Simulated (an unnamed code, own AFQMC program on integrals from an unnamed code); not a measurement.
**AlPH (doublet): AFQMC on the coupled-cluster ladder at angle P2–Al1–H3 = 159.6°, cc-pVDZ**

How near does AFQMC come to the top of the ladder for AlPH (doublet)?

Computed with the unnamed code, Gaussian basis, and an in-house AFQMC program on its integrals; all values are calculated. Level: cc-pVDZ, frozen cores.

To be run: PBE (unrestricted); r2SCAN (unrestricted); PBE0 (unrestricted); B3LYP (unrestricted); wB97M-V (unrestricted); B2PLYP (unrestricted); CCSD(T) on UHF; CCSDT(Q) on UHF; Phaseless AFQMC, CISD trial on UHF; Free-projection AFQMC, CISD trial on UHF; Phaseless AFQMC, first-order trial on UHF; Free-projection AFQMC, CISD trial on UHF.

6 further runs of the same task are left out: 6 that didn't finish. Runs told in other sessions of the task aren't counted.

### 1 The system

The geometry derives from a PBE0/def2-TZVP stationary point (not a proven minimum). One angle is set to the value named; bond lengths are kept.

3 atoms, charge 0, spin multiplicity 2.

Atoms are counted from 1 here; the program's logs count them from 0.

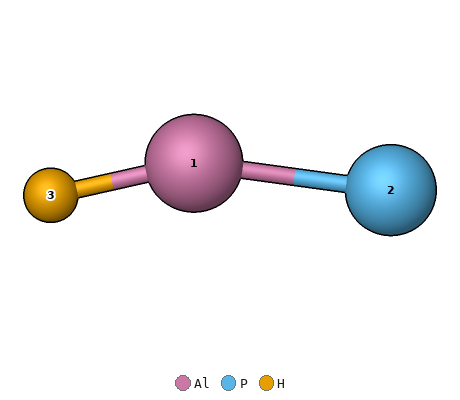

The geometry (aluminium pink, phosphorus blue, hydrogen amber); atoms are numbered from 1 in the order of the file.

### 2 PBE (unrestricted)

Contents of in.yaml:

```yaml
crystal:
  periodic: [false, false, false]
  atoms:
    - {symbol: Al, position_ang: [-0.219916, 0.000000, 0.184635]}
    - {symbol: P, position_ang: [0.159789, 0.000000, -1.925677]}
    - {symbol: H, position_ang: [0.060126, 0.000000, 1.741042]}
basis:
  gaussian: {orbitals: cc-pVDZ}
magnetization: {spin_polarized: true, initial_magnetization: 1}
hamiltonian: {xc: {name: PBE}}
output: {orbitals: {seedname: orbitals}}
```

Run with:

```sh
$ dft run in.yaml --threads 1 --pin off --events-out ev --progress --plain --max-ram 1382MiB
```

The program printed:

```text
Functional definition: PBE
  name "PBE"
  cite "Perdew, Burke & Ernzerhof, Phys. Rev. Lett. 77, 3865 (1996) doi:10.1103/PhysRevLett.77.3865"
  parent pbe
  parameter kappa = 0.804
  parameter beta = 0.06672455060314922
  exchange = pbe_x(kappa = kappa, mu = beta*pi^2/3)
  correlation = pbe_c(beta = beta)
416 factors; integrals over basis functions are off by at most 9.3e-4 eV
mean field evaluation 1: about -15889.7899 eV, gradient 1.4e1 eV
mean field evaluation 2: about -15871.1337 eV, gradient 4.3e1 eV
mean field evaluation 4: about -15891.6738 eV, gradient 2.7e0 eV
mean field evaluation 8: about -15891.7458 eV, gradient 7.6e-2 eV
mean field evaluation 16: about -15891.7458 eV, gradient 3.3e-5 eV
mean field evaluation 32: about -15891.7424 eV, gradient 6.5e-6 eV
mean field evaluation 64: about -15891.7458 eV, gradient 9.2e-6 eV
mean field -15891.74584472 eV, -584.0108879814 hartree, gradient 9.2e-6 eV, S^2 0.754661; 4 other end points of the search recorded, 0 dependent functions left out
reference -15891.74587705 eV, -584.0108891693 hartree; 15, 14 occupied and 26, 27 virtual orbitals, 416 factors
Total energy: -15891.74587705 eV, -584.0108891693 hartree
```

Wall time 9.5 s (1 thread of AMD EPYC, shared host).

From the report: ⟨S²⟩ of the determinant 0.755 (pure doublet: 0.75).

### 3 r2SCAN (unrestricted)

Changes to in.yaml since step 2:

```diff
@@ -9,3 +9,2 @@
 magnetization: {spin_polarized: true, initial_magnetization: 1}
-hamiltonian: {xc: {name: PBE}}
-output: {orbitals: {seedname: orbitals}}
+hamiltonian: {xc: {name: r2SCAN}}
```

The command is unchanged.

The program printed, cut to the lines that bear on the results:

```text
Functional definition: r2SCAN
  name "r2SCAN"
  cite "Furness, Kaplan, Ning, Perdew & Sun, J. Phys. Chem. Lett. 11, 8208 (2020) doi:10.1021/acs.jpclett.0c02405"
  cite "Furness, Kaplan, Ning, Perdew & Sun, J. Phys. Chem. Lett. 11, 9248 (2020) doi:10.1021/acs.jpclett.0c03077"
  parent r2scan
[...]
416 factors; integrals over basis functions are off by at most 9.3e-4 eV
[...]
mean field -15898.30756849 eV, -584.2520268821 hartree, gradient 7.7e-6 eV, S^2 0.760437; 6 other end points of the search recorded, 0 dependent functions left out
reference -15898.30758065 eV, -584.2520273291 hartree; 15, 14 occupied and 26, 27 virtual orbitals, 416 factors
Total energy: -15898.30758065 eV, -584.2520273291 hartree
```

It took 39 s on 1 thread of AMD EPYC, shared host.

From the report: ⟨S²⟩ of the determinant 0.760 (pure doublet: 0.75).

### 4 PBE0 (unrestricted)

Changes to in.yaml since step 3:

```diff
@@ -9,2 +9,3 @@
 magnetization: {spin_polarized: true, initial_magnetization: 1}
-hamiltonian: {xc: {name: r2SCAN}}
+hamiltonian: {xc: {name: PBE0}}
+output: {orbitals: {seedname: orbitals}}
```

Launched as before.

The program printed, cut to the lines that bear on the results:

```text
Functional definition: PBE0
  name "PBE0"
  cite "Adamo & Barone, J. Chem. Phys. 110, 6158 (1999) doi:10.1063/1.478522"
  cite "Perdew, Burke & Ernzerhof, Phys. Rev. Lett. 77, 3865 (1996) doi:10.1103/PhysRevLett.77.3865"
  parent pbe
[...]
416 factors; integrals over basis functions are off by at most 9.3e-4 eV
[...]
mean field -15893.14566958 eV, -584.0623305960 hartree, gradient 5.3e-6 eV, S^2 0.756321; 3 other end points of the search recorded, 0 dependent functions left out
reference -15893.14569379 eV, -584.0623314858 hartree; 15, 14 occupied and 26, 27 virtual orbitals, 416 factors
Total energy: -15893.14569379 eV, -584.0623314858 hartree
```

It took 9 s on 1 thread of AMD EPYC, shared host.

From the report: ⟨S²⟩ of the determinant 0.756 (pure doublet: 0.75).

### 5 B3LYP (unrestricted)

Changes to in.yaml since step 4:

```diff
@@ -9,3 +9,2 @@
 magnetization: {spin_polarized: true, initial_magnetization: 1}
-hamiltonian: {xc: {name: PBE0}}
-output: {orbitals: {seedname: orbitals}}
+hamiltonian: {xc: {name: B3LYP}}
```

Launched as before.

The program printed, cut to the lines that bear on the results:

```text
Functional definition: B3LYP
  name "B3LYP"
  cite "Stephens, Devlin, Chabalowski & Frisch, J. Phys. Chem. 98, 11623 (1994) doi:10.1021/j100096a001"
  cite "Becke, Phys. Rev. A 38, 3098 (1988) doi:10.1103/PhysRevA.38.3098"
  cite "Lee, Yang & Parr, Phys. Rev. B 37, 785 (1988) doi:10.1103/PhysRevB.37.785"
  cite "Vosko, Wilk & Nusair, Can. J. Phys. 58, 1200 (1980) doi:10.1139/p80-159"
[...]
416 factors; integrals over basis functions are off by at most 9.3e-4 eV
[...]
mean field -15900.87187854 eV, -584.3462635381 hartree, gradient 3.6e-6 eV, S^2 0.754732; 4 other end points of the search recorded, 0 dependent functions left out
reference -15900.87208209 eV, -584.3462710184 hartree; 15, 14 occupied and 26, 27 virtual orbitals, 416 factors
Total energy: -15900.87208209 eV, -584.3462710184 hartree
```

Run time: 22 s. Hardware: 1 thread of AMD EPYC, shared host.

From the report: ⟨S²⟩ of the determinant 0.755 (pure doublet: 0.75).

### 6 wB97M-V (unrestricted)

Changes to in.yaml since step 5:

```diff
@@ -9,2 +9,3 @@
 magnetization: {spin_polarized: true, initial_magnetization: 1}
-hamiltonian: {xc: {name: B3LYP}}
+hamiltonian: {xc: {name: wB97M-V}}
+output: {orbitals: {seedname: orbitals}}
```

Same command.

The program printed, cut to the lines that bear on the results:

```text
Functional definition: wB97M-V
  name "wB97M-V"
  cite "Mardirossian & Head-Gordon, J. Chem. Phys. 144, 214110 (2016) doi:10.1063/1.4952647"
  cite "Becke, J. Chem. Phys. 107, 8554 (1997) doi:10.1063/1.475007"
  cite "Vydrov & Van Voorhis, J. Chem. Phys. 133, 244103 (2010) doi:10.1063/1.3521275"
  # Of w^i u^j: cxij and so on, Table III.
[...]
  gx(w, u) = 1 - cx + cx01*u + cx10*w
  gss(w, u) = css00 + css04*u^4 + css10*w + css20*w^2 + css43*w^4*u^3
  gos(w, u) = cos00 + cos10*w + (cos20 + cos21*u)*w^2 + (cos60 + cos61*u)*w^6
[...]
      + integral(e_c_pw_mod_opposite_spin*gos(b97_w_opposite, b97_u_opposite)) + vv10(b, c)
416 factors; integrals over basis functions are off by at most 9.3e-4 eV
137 factors; integrals over basis functions are off by at most 2.4e-5 eV
[...]
mean field -15898.69415582 eV, -584.2662337045 hartree, gradient 2.7e-6 eV, S^2 0.755165; 2 other end points of the search recorded, 0 dependent functions left out
reference -15898.69419240 eV, -584.2662350485 hartree; 15, 14 occupied and 26, 27 virtual orbitals, 416 factors
Total energy: -15898.69419240 eV, -584.2662350485 hartree
```

Run time: 2.5 min. Hardware: 1 thread of AMD EPYC, shared host.

From the report: ⟨S²⟩ of the determinant 0.755 (pure doublet: 0.75).

### 7 B2PLYP (unrestricted)

Changes to in.yaml since step 6:

```diff
@@ -9,3 +9,3 @@
 magnetization: {spin_polarized: true, initial_magnetization: 1}
-hamiltonian: {xc: {name: wB97M-V}}
-output: {orbitals: {seedname: orbitals}}
+hamiltonian: {xc: {name: B2PLYP}}
+correlation: {electrons: outside_noble_gas}
```

The command is unchanged.

The program printed, cut to the lines that bear on the results:

```text
Functional definition: B2PLYP
  name "B2PLYP"
  cite "Grimme, J. Chem. Phys. 124, 034108 (2006) doi:10.1063/1.2148954"
  cite "Becke, Phys. Rev. A 38, 3098 (1988) doi:10.1103/PhysRevA.38.3098"
  cite "Lee, Yang & Parr, Phys. Rev. B 37, 785 (1988) doi:10.1103/PhysRevB.37.785"
[...]
416 factors; integrals over basis functions are off by at most 9.3e-4 eV
[...]
mean field -15891.47038979 eV, -584.0007651994 hartree, gradient 9.3e-10 eV, S^2 0.771392; 5 other end points of the search recorded, 0 dependent functions left out
10 core orbitals not correlated: weight in the atoms' cores, before any rotation towards them, 1.000 or more for the frozen orbitals, at most 0.000 for the correlated occupied ones
reference -15891.47051640 eV, -584.0007698522 hartree; 5, 4 occupied and 26, 27 virtual orbitals, 416 factors
second order -5.37778707 eV of doubles, -0.00000000 eV of singles
Total energy: -15892.92251891 eV, -584.0541299602 hartree
```

Wall time 25 s (1 thread of AMD EPYC, shared host).

From the report: ⟨S²⟩ of the determinant 0.771 (pure doublet: 0.75).

### 8 CCSD(T) on UHF

Changes to in.yaml since step 7:

```diff
@@ -9,3 +9,2 @@
 magnetization: {spin_polarized: true, initial_magnetization: 1}
-hamiltonian: {xc: {name: B2PLYP}}
-correlation: {electrons: outside_noble_gas}
+correlation: {method: ccsd_t, electrons: outside_noble_gas, hamiltonian_folder: ham}
```

Same command.

The program printed, cut to the lines that bear on the results:

```text
Functional definition: HF
  name "HF"
  cite "Fock, Z. Phys. 61, 126 (1930) doi:10.1007/BF01340294"
  parent pbe
[...]
416 factors; integrals over basis functions are off by at most 9.3e-4 eV
[...]
mean field -15869.19628562 eV, -583.1822069691 hartree, gradient 1.0e-6 eV, S^2 1.082686; 18 other end points of the search recorded, 0 dependent functions left out
determinant -15869.19628562 eV, -583.1822069691 hartree, with singles and doubles -15874.00815452 eV, -583.3590398894 hartree
determinant -15869.13384569 eV, -583.1799123440 hartree, with singles and doubles -15874.01242386 eV, -583.3591967849 hartree
determinant -15867.65783327 eV, -583.1256698879 hartree, with singles and doubles -15871.80203345 eV, -583.2779664354 hartree
determinant -15867.17370405 eV, -583.1078784673 hartree, with singles and doubles -15872.23292720 eV, -583.2938014885 hartree
[...]
determinant -15866.93983886 eV, -583.0992840801 hartree, with singles and doubles -15871.16603069 eV, -583.2545937650 hartree
determinant -15866.07210012 eV, -583.0673952693 hartree, with singles and doubles -15870.73143652 eV, -583.2386227238 hartree
determinant -15869.19628562 eV, -583.1822069691 hartree, with singles and doubles -15874.01916606 eV, -583.3594445560 hartree
determinant -15869.13384569 eV, -583.1799123440 hartree, with singles and doubles -15874.01487854 eV, -583.3592869927 hartree
10 core orbitals not correlated: weight in the atoms' cores, before any rotation towards them, 1.000 or more for the frozen orbitals, at most 0.000 for the correlated occupied ones
reference -15869.13384569 eV, -583.1799123440 hartree; 5, 4 occupied and 26, 27 virtual orbitals, 416 factors
second order -4.07167996 eV of doubles, -0.00000000 eV of singles
cycle   1  -4.88103312 eV  change   -2.7e-7 eV  update   2.6e-6
perturbative correction -0.21481703 eV, -0.0078943802 hartree
Total energy: -15874.22969584 eV, -583.3671813828 hartree
```

Wall time 22 s (1 thread of AMD EPYC, shared host).

From the report: ⟨S²⟩ of the determinant 0.800 (pure doublet: 0.75); correlation -5.0959 eV; T1 0.032; largest double amplitude 0.09.

This run also writes the integrals to the folder ham.

(Part 1 of 2 ends here.)
